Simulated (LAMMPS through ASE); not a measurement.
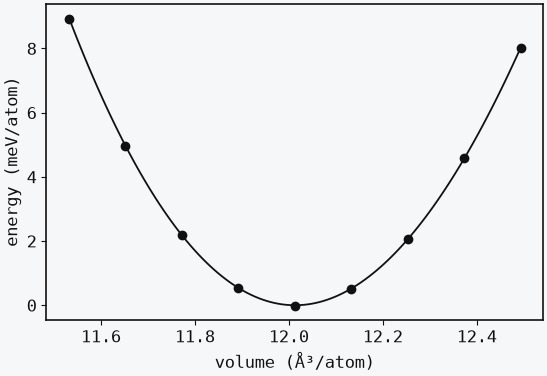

Calculation (LAMMPS through ASE ASE 3.29.0, LAMMPS 22 Jul 2025 update 4): interatomic potential or force field; energies at scaled volumes of the given cell, shape and fractions fixed unless a setting frees them, counted from the fit's minimum, third-order Birch-Murnaghan fit.

- method: quadratic SNAP
- potentials: Cu_Zuo_JPCA2020.quadratic.snap

Structure:
```yaml
crystal:
  lattice:
    - [3.61500, 0.00000, 0.00000]
    - [0.00000, 3.61500, 0.00000]
    - [0.00000, 0.00000, 3.61500]
  atoms:
    - { symbol: Cu, position: [0.00000, 0.00000, 0.00000] }
    - { symbol: Cu, position: [0.00000, 0.50000, 0.50000] }
    - { symbol: Cu, position: [0.50000, 0.00000, 0.50000] }
    - { symbol: Cu, position: [0.50000, 0.50000, 0.00000] }
```

Figure. Energy against volume for Cu, space group Fm-3m (No. 225).

A third-order Birch–Murnaghan fit gives V0 = 12.01 Å³/atom, B0 = 141 GPa. The energy is 8.93 meV/atom at volume 11.53 Å³/atom and 8.02 meV/atom at 12.49 Å³/atom; the lowest computed point is at volume 12.01 Å³/atom (−0.01 meV/atom), in a single well.

Time and hardware: the LAMMPS through ASE run behind this took 0.85 s (wall time) on one thread of Arm Neoverse V1. The host was shared, so the time is rough.
